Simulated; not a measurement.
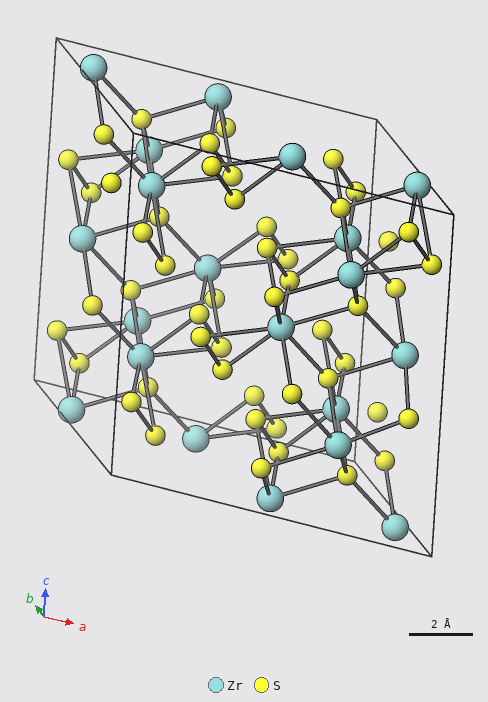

Figure 1. The input geometry (ball-and-stick view of the cell of the calculation, seen slightly off an axis). An atom can appear more than once, as a periodic image.

Single-point calculation of Zr16S47 (part 1 of 2)

The run: single-point calculation of Zr16S47 (defect cell, 63 atoms in the cell). Method and program: DFT PBE, scalar-relativistic, plane waves, PAW, spin-polarised.

The structure derives from a Materials Project entry.

## The input
```yaml
crystal:
  lattice:
    - [-3.990267, 3.651625, -9.120816]
    - [-6.366702, 3.651625, 9.120816]
    - [10.356969, 7.303249, 0.0]
  atoms:
    - { symbol: Zr, position: [0.7904349146, 0.4428299497, 0.2585730249] }
    - { symbol: Zr, position: [0.2909571871, 0.9420444969, 0.2577621026] }
    - { symbol: Zr, position: [0.0420087702, 0.6929810876, 0.5082567746] }
    - { symbol: Zr, position: [0.5411972497, 0.1934382092, 0.5075479618] }
    - { symbol: Zr, position: [0.2927126512, 0.9424387581, 0.7574499463] }
    - { symbol: Zr, position: [0.7920139244, 0.4426106118, 0.7585685194] }
    - { symbol: Zr, position: [0.5418254709, 0.1917758215, 0.0076991546] }
    - { symbol: Zr, position: [0.0417362689, 0.691874315, 0.0084969596] }
    - { symbol: Zr, position: [0.7055307572, 0.0596465148, 0.2394404438], spin: 0.2 }
    - { symbol: Zr, position: [0.2099326991, 0.5574397516, 0.2406756008] }
    - { symbol: Zr, position: [0.9581154285, 0.3129984542, 0.4919491585], spin: 0.2 }
    - { symbol: Zr, position: [0.4617091374, 0.8090045263, 0.4896186791] }
    - { symbol: Zr, position: [0.2098073528, 0.5592874907, 0.7402969468] }
    - { symbol: Zr, position: [0.7116021622, 0.0586288033, 0.7392669573] }
    - { symbol: Zr, position: [0.4595531451, 0.8089708747, 0.9903191391] }
    - { symbol: Zr, position: [0.9605158555, 0.3077203303, 0.9910342494] }
    - { symbol: S, position: [0.3802899772, 0.557500296, 0.405806777] }
    - { symbol: S, position: [0.1268924087, 0.3072860934, 0.6542395481] }
    - { symbol: S, position: [0.6344122586, 0.8082569085, 0.6523466409] }
    - { symbol: S, position: [0.3792047052, 0.5575519879, 0.9053628196] }
    - { symbol: S, position: [0.8795473385, 0.0565901012, 0.9049522922] }
    - { symbol: S, position: [0.6297252441, 0.8095291355, 0.1569132595] }
    - { symbol: S, position: [0.1255123694, 0.3056615761, 0.1584976514] }
    - { symbol: S, position: [0.6225400396, 0.4431992597, 0.0920605598] }
    - { symbol: S, position: [0.121183275, 0.9429816282, 0.0934148622] }
    - { symbol: S, position: [0.8727967055, 0.6941685144, 0.3425547567] }
    - { symbol: S, position: [0.3699532028, 0.1934515931, 0.3429227816] }
    - { symbol: S, position: [0.1236481851, 0.9444076864, 0.5922405187] }
    - { symbol: S, position: [0.6224042123, 0.4444592079, 0.5938864871] }
    - { symbol: S, position: [0.3739426161, 0.1938738372, 0.8420896056] }
    - { symbol: S, position: [0.8717827446, 0.6932920622, 0.8437695965] }
    - { symbol: S, position: [0.7821891381, 0.2262549598, 0.1229990055] }
    - { symbol: S, position: [0.2811312639, 0.7257634123, 0.1211377723] }
    - { symbol: S, position: [0.0298968143, 0.4745443792, 0.3710304319] }
    - { symbol: S, position: [0.5330543336, 0.9775293234, 0.3706549591] }
    - { symbol: S, position: [0.2817595866, 0.7263396217, 0.6202902304] }
    - { symbol: S, position: [0.7815874528, 0.2260955577, 0.6189085643] }
    - { symbol: S, position: [0.532168085, 0.9763560584, 0.8704314665] }
    - { symbol: S, position: [0.0312708585, 0.4758355382, 0.8711065659] }
    - { symbol: S, position: [0.7172218705, 0.2768037189, 0.3771703189] }
    - { symbol: S, position: [0.2213411725, 0.7741436989, 0.3774466952] }
    - { symbol: S, position: [0.9712446007, 0.5303919287, 0.6311931823] }
    - { symbol: S, position: [0.4719951265, 0.0246761492, 0.6270583154] }
    - { symbol: S, position: [0.2205416589, 0.774910117, 0.8774967167] }
    - { symbol: S, position: [0.7215651511, 0.2739817151, 0.877414738] }
    - { symbol: S, position: [0.4645841763, 0.023349846, 0.124452436] }
    - { symbol: S, position: [0.9706884181, 0.523756144, 0.1277779637] }
    - { symbol: S, position: [0.5199546049, 0.3428149249, 0.1918202274] }
    - { symbol: S, position: [0.0202237247, 0.8415594866, 0.1931070917] }
    - { symbol: S, position: [0.7710392383, 0.5944403337, 0.4430732657] }
    - { symbol: S, position: [0.2706817887, 0.0916276127, 0.4430628472] }
    - { symbol: S, position: [0.0216702679, 0.8442192269, 0.6922752704] }
    - { symbol: S, position: [0.5207194048, 0.3426290363, 0.6931550544] }
    - { symbol: S, position: [0.2713195318, 0.093406438, 0.9416778242] }
    - { symbol: S, position: [0.7702393396, 0.5920035882, 0.9433800775] }
    - { symbol: S, position: [0.9291773213, 0.1068968205, 0.3570287063], spin: 0.2 }
    - { symbol: S, position: [0.4813191846, 0.6571860145, 0.3050460145] }
    - { symbol: S, position: [0.2282124186, 0.4070085545, 0.554146592] }
    - { symbol: S, position: [0.7330081644, 0.9118289707, 0.552789266], spin: 0.2 }
    - { symbol: S, position: [0.4810752543, 0.6583053779, 0.8056082719] }
    - { symbol: S, position: [0.9826499715, 0.1581560921, 0.806149234] }
    - { symbol: S, position: [0.7312427113, 0.9102145415, 0.0574782112] }
    - { symbol: S, position: [0.2310001754, 0.4037553305, 0.0583168746] }
magnetization:
  spin_polarized: true
basis:
  ecutwfc: 420
  fft_grid_basis: typed
kpoints:
  mp_grid: { grid: [1, 1, 1] }
hamiltonian:
  xc: pbe
  pseudopotentials: { kind: paw }
scf:
  occupations: { method: gaussian, width: 0.05 }
output:
  forces: true
  stress: false
  eigenvalues: true
  bader: true
  write_density: true
  volumetric_format: npy
  populations: true
```

Launched with:
```bash
dft run input.yaml --threads 8 --pin off --max-ram 16384MiB --backend cpu --events-out ev --progress --plain --runs-dir out
```

## What the program printed
```
Engine: dft, aarch64-unknown-linux-gnu
Pseudopotentials: kind: paw
Pseudopotential: Zr, paw, valence charge 12, recommended cutoff 420 eV (normal), Zr.paw
Pseudopotential: S, paw, valence charge 6, recommended cutoff 420 eV (normal), S.paw
Functional definition: PBE
  parameter kappa = 0.804
  parameter beta = 0.06672455060314922
  exchange = pbe_x(kappa = kappa, mu = beta*pi^2/3)
  correlation = pbe_c(beta = beta)
Crystal: 63 atoms, lattice volume = 1379.788 Å³
Basis set: ecut = 420 eV, 27007 PW (Γ), exchange–correlation on 144×160×180 points (8 copies of the dense FFT grid, shifted against one another)
Bands: 301, of which v1, the nominal top of the filled ones, is band 237 counted from 1 (236 counted from 0)
Symmetry: 1 space group operations
Space group: P1 (ITA 1), of the structure as read, at distance tolerance 1.1e-4 Å
Magnetic group: BNS 1.1 (UNI 1), of the structure as read, at distance tolerance 1.1e-4 Å
k-points: 1
Non-local potential: Zr, projectors of the file, l = 0: 3, l = 1: 2, l = 2: 2, l = 3: 2
Non-local potential: S, projectors of the file, l = 0: 2, l = 1: 2, l = 2: 2
PAW form: soft (Blöchl's): semilocal exchange-correlation on the pseudo side does not see the compensation charge
PAW one-centre angular grid: Zr, 590 points (default); XC on 64 Gauss nodes
PAW one-centre angular grid: S, 110 points (default); XC on 64 Gauss nodes
Initial density: superposition of atomic densities (chi_scale 0.1, normalization cell, long waves kept (reshape's long-wave potential 0.40 eV rms))
Starting moments: Σ|m| = 0.8 μB on 4 of 63 sites
Initial wavefunctions: pseudopotential atomic-orbital guess
Functional: x = pbe(κ = 0.804, μ = 0.2195149727645171), c = pbe(β = 0.06672455060314922)
SCF iter   1: F=—  HF=-109442.376832 eV  |F-HF|=—  |Δ(HF+E_count)|=         —  Δρ=2.44e-2 (↑2.43e-2 ↓2.44e-2)  dr2=1.76e2  dr2_m=2.23e-2  M=0.000 μB ∫|m|=0.119 μB  β_m=0.30  ethr=3.10e-3  ⟨swp⟩=6.0  Hψ=2486  notcnv=0
Mixer restart at iter 1: flushing history
preconditioner: auto → Resta (q_TF=auto, 2.283 Å⁻¹)  ε∞=6.3  [insulator: Δε(μ)=0.568 eV  Ē_g=8.096 eV  σ=0.050 eV  W_gap=1.00  n_scr=284 (ndim 8)  ℏωp=18.6 eV  f_vac=0.015  D(μ)=0.00/eV (n_scr^D=0)  ε∞_Penn≈6.3]
spin=Collinear: Resta preconditioning applied to the charge; magnetization (m = ρ↑ − ρ↓) channel mixes plain (no charge-response kernel on spin).
SCF iter   2: F=—  HF=-109423.664616 eV  |F-HF|=—  |Δ(HF+E_count)|=    1.87e1  Δρ=1.48e-2 (↑1.47e-2 ↓1.48e-2)  dr2=4.13e1  dr2_m=1.16e-2  M=0.000 μB ∫|m|=0.091 μB  β_m=0.43  ethr=3.10e-3  ⟨swp⟩=3.0  Hψ=937  notcnv=0  defer=119
SCF iter   3: F=—  HF=-109416.907585 eV  |F-HF|=—  |Δ(HF+E_count)|=    6.76e0  Δρ=6.83e-3 (↑6.76e-3 ↓6.83e-3)  dr2=5.00e0  dr2_m=2.04e-3  M=0.000 μB ∫|m|=0.047 μB  β_m=0.55  ethr=3.10e-3  ⟨swp⟩=3.0  Hψ=869  notcnv=0  defer=119
SCF iter   4: F=—  HF=-109416.293694 eV  |F-HF|=—  |Δ(HF+E_count)|=   6.14e-1  Δρ=2.22e-3 (↑2.21e-3 ↓2.22e-3)  dr2=3.47e-1  dr2_m=2.84e-5  M=0.000 μB ∫|m|=0.015 μB  β_m=0.72  ethr=1.05e-3  ⟨swp⟩=5.0  Hψ=977  notcnv=0  defer=114
SCF iter   5: F=—  HF=-109416.328256 eV  |F-HF|=—  |Δ(HF+E_count)|=   3.46e-2  Δρ=6.24e-4 (↑6.23e-4 ↓6.24e-4)  dr2=2.31e-2  dr2_m=3.78e-6  M=0.000 μB ∫|m|=0.003 μB  β_m=0.84  ethr=7.31e-5  ⟨swp⟩=2.0  Hψ=938  notcnv=0  defer=114
SCF iter   6: F=—  HF=-109416.363638 eV  |F-HF|=—  |Δ(HF+E_count)|=   3.54e-2  Δρ=1.99e-4 (↑1.99e-4 ↓1.99e-4)  dr2=4.79e-3  dr2_m=6.24e-8  M=0.000 μB ∫|m|=0.001 μB  β_m=0.92  ethr=4.87e-6  ⟨swp⟩=2.0  Hψ=948  notcnv=0  defer=114
SCF iter   7: F=—  HF=-109416.367026 eV  |F-HF|=—  |Δ(HF+E_count)|=   3.39e-3  Δρ=7.91e-5 (↑7.91e-5 ↓7.89e-5)  dr2=1.04e-3  dr2_m=2.73e-9  M=0.000 μB ∫|m|=0.000 μB  β_m=0.91  ethr=1.01e-6  ⟨swp⟩=2.0  Hψ=886  notcnv=0  defer=114
SCF iter   8: F=—  HF=-109416.367423 eV  |F-HF|=—  |Δ(HF+E_count)|=   3.96e-4  Δρ=3.65e-5 (↑3.65e-5 ↓3.65e-5)  dr2=1.93e-4  dr2_m=9.99e-10  M=0.000 μB ∫|m|=0.000 μB  β_m=0.91  ethr=2.19e-7  ⟨swp⟩=2.0  Hψ=886  notcnv=0  defer=114
SCF iter   9: F=—  HF=-109416.367515 eV  |F-HF|=—  |Δ(HF+E_count)|=   9.21e-5  Δρ=1.11e-5 (↑1.11e-5 ↓1.11e-5)  dr2=1.49e-5  dr2_m=1.66e-10  M=0.000 μB ∫|m|=0.000 μB  β_m=0.95  ethr=4.08e-8  ⟨swp⟩=2.0  Hψ=886  notcnv=0  defer=114
SCF iter  10: F=—  HF=-109416.367608 eV  |F-HF|=—  |Δ(HF+E_count)|=   9.31e-5  Δρ=4.86e-6 (↑4.86e-6 ↓4.85e-6)  dr2=3.80e-6  dr2_m=1.96e-11  M=0.000 μB ∫|m|=0.000 μB  β_m=0.93  ethr=3.15e-9  ⟨swp⟩=2.0  Hψ=948  notcnv=0  defer=114
SCF iter  11: F=—  HF=-109416.367609 eV  |F-HF|=—  |Δ(HF+E_count)|=   1.22e-6  Δρ=2.30e-6 (↑2.30e-6 ↓2.30e-6)  dr2=7.20e-7  dr2_m=1.56e-12  M=0.000 μB ∫|m|=0.000 μB  β_m=0.90  ethr=8.02e-10  ⟨swp⟩=2.0  Hψ=884  notcnv=0  defer=114
SCF iter  12: F=-109416.367609 eV  HF=-109416.367609 eV  |F-HF|=2.54e-8  |Δ(HF+E_count)|=   1.70e-7  Δρ=7.03e-7 (↑7.03e-7 ↓7.02e-7)  dr2=5.97e-8  dr2_m=6.52e-13  M=0.000 μB ∫|m|=0.000 μB  ethr=2.11e-11  ⟨swp⟩=10.0  Hψ=3247  notcnv=0
SCF 1 converged in 12 iterations: F = -109416.367609 eV  dr2 = 5.97e-8
  greatest PAW one-centre occupation: 0.995 electrons in one spin orbital (limit 2), on the Zr atom at site 10 (counted from 0), in its partial waves of l = 0
```

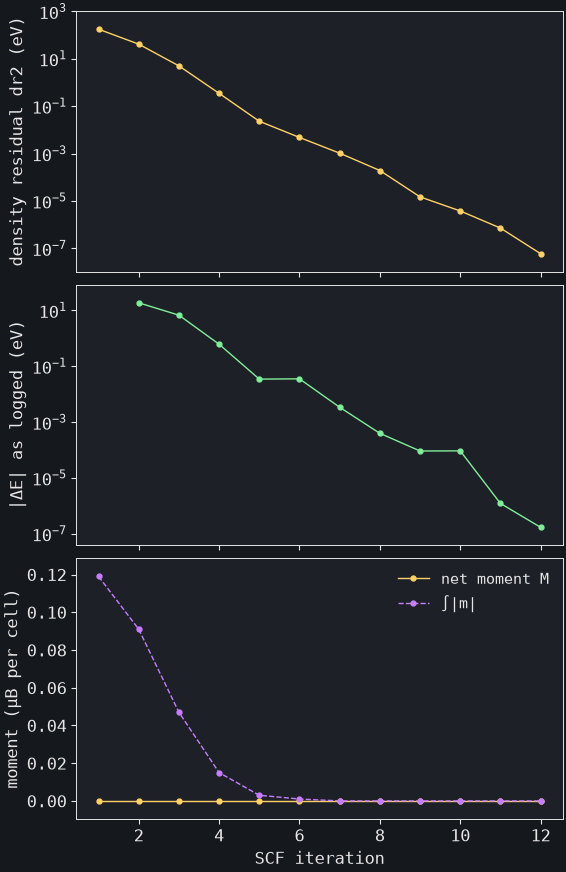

Figure 2. Convergence of the self-consistent field: density residual dr2, size of the energy change and magnetic moment against the SCF iteration. The residual falls at every step. The net moment stays at 0.0 μB per cell, and ∫|m| falls to zero.

```
iteration 12: the least curvature of the free energy that was read at this close is 0.803 (0.803 in the run's own bands): not negative
WARN: the starting moments were not kept: the SCF closed with an absolute magnetisation of 2.6e-6 μB, where they sum to 0.8 μB in size (4 sites). That is at most 0.1 of that sum. Measured as dr2_m measures the in/out step, that magnetisation stands 6.4e-14 eV from none, at or under the dr2_threshold of 1.0e-7 eV: it is no larger than a step whose dr2_m would equal this threshold. The system may hold no moment; this SCF shows only that its start led to no more than that. To try another start: raise the starting moments (crystal.atoms[].spin, magnetization.per_species, magnetization.initial_magnetization, or on a non-collinear deck that types none of these the spinor_matrix: blocks that start its atoms; where the total moment is fixed, keep their sum and leave initial_magnetization as it is; typed ones take the place of any that the run laid by itself, positive ones on a crystal's lanthanoids without a Hubbard term where scf.initial_density.shell_occupations: [] is typed) or, if the notice of its spin-set hold's release reads "site moments contracting" or "site moments show no strong build", lengthen the hold (scf.mixing.spin_hold: { on: { confirm: 4 } }). Each may lead to a state that holds a moment. A second SCF, from the converged charge density, with the starting moments and any scf.initial_density.shell_occupations laid on it anew, would have followed, and was not run: the deck does not ask for one (magnetization.retry_lost_moments is false, the default). To let it run, set magnetization.retry_lost_moments: true and run the deck again, where that key's refused combinations let it; where memory then withholds it, that run's warning says so.
SCF converged after 12 iterations
Magnetization: 0.0000 μB (237.0000 up, 237.0000 down)
Absolute magnetization: 0.0000 μB (∫|ρ↑−ρ↓|, with the PAW one-centre terms)
Spin contamination: 0.0000 ħ² per cell (⟨S²⟩ above its minimum at these occupations)
Per-site moments (μB) at R_I (Å): [(-1.7044262603241117e-8, 1.076731367626954), (-1.4755554332379795e-8, 1.0746667531366612), (-1.746237834213132e-8, 1.0770330002123374), (-2.0186028928719017e-8, 1.0775600372413086), (-1.137609001534887e-8, 1.0783859023862585), (-8.879876682121589e-9, 1.0775480034150686), (-9.52876039697928e-9, 1.0771051606452033), (-5.609754366869624e-9, 1.0776606089578775), (1.0417713977267486e-7, 1.0107648642014082), (-3.271509159305098e-9, 1.0769605747913689), (1.1226181718748147e-7, 1.0113370538131075), (-1.046587542884226e-8, 1.0759784294033963), (-2.5782702407721795e-8, 1.0758469136997386), (-5.697446126140831e-9, 1.0774244696222113), (-2.3955374937652094e-8, 1.0765269812088119), (-3.0099085020485264e-9, 1.0766965823631476), (-3.5644194854412346e-10, 0.8585845222088506), (-7.232568088808898e-9, 0.8563129667287582), (-2.752255971954949e-8, 0.8598451495688019), (7.651409086973179e-9, 0.8584819175519659), (-9.894998865680294e-10, 0.8586412722888319), (-3.6802717949971867e-9, 0.8563545507474465), (2.719136393184866e-9, 0.8597127028296375), (7.517584459625635e-9, 0.8587437946838952), (8.847640724635754e-9, 0.8584630318859843), (6.022441648177964e-9, 0.8588782389013566), (7.591945141492647e-9, 0.8586939344669766), (4.076635598909407e-9, 0.8583811917454645), (7.499743816321948e-9, 0.8589376647862923), (4.623852908956377e-9, 0.8582943521421637), (2.970239580130383e-9, 0.8587278768792316), (-2.494373520232429e-8, 1.082811760185725), (6.582420693747245e-9, 1.0778663916828044), (-2.0492637072376656e-8, 1.0813554208876857), (-3.08708080964081e-8, 1.0832302139792238), (3.9346154272717486e-9, 1.0788116338760212), (-3.603524930770466e-8, 1.08099091820185), (2.2709168627770815e-10, 1.0787604227438172), (8.335883637521795e-9, 1.0782299706336704), (-6.692510732229498e-8, 1.083802929042373), (-1.2663099324075297e-9, 1.0789550702841109), (-3.377865543951435e-8, 1.0758469136997386), (-4.841082710484479e-9, 1.0776562939942729), (4.2875115579768905e-9, 1.0765269812088119), (-4.177883688515353e-9, 1.078509984138316), (-3.106343453490946e-8, 1.0770286792584736), (2.5557934601499733e-9, 1.0781779374503484), (8.720555741424345e-9, 0.8587437946838952), (3.605374800629243e-9, 0.8584630318859843), (9.576122030199994e-9, 0.8588782389013566), (8.49294072890036e-9, 0.8586939344669766), (7.040766115312593e-9, 0.8583811917454645), (6.449320507791013e-9, 0.8589376647862923), (5.661475498136688e-9, 0.8582943521421637), (5.495165402360533e-9, 0.8587278768792316), (5.012666257763379e-8, 1.0107648642014082), (-3.4855110322335536e-9, 0.8585845222088506), (-1.191411921498746e-8, 0.8563129667287582), (1.0137354256152728e-7, 0.8598451495688019), (7.220511638204924e-9, 0.8584819175519659), (-7.886579733845625e-9, 0.8586412722888319), (-9.152026211591138e-9, 0.8563545507474465), (6.367209551691715e-9, 0.8597127028296375)]
Free energy (F): -109416.367609 eV
Harris-Foulkes:  -109416.367609 eV  (|F-HF|=2.54e-8)
Internal energy: -109416.367609 eV  (E = F + TS)
E sigma→0 (E₀):  -109416.367609 eV
Fermi energy:    7.412506 eV
```

Time and hardware: the run behind this (63 atoms in its input) took 89 s of wall time on 8 threads of Arm Neoverse V2, with a peak memory of 2.5 GiB. The host was shared, and the program was a development build.
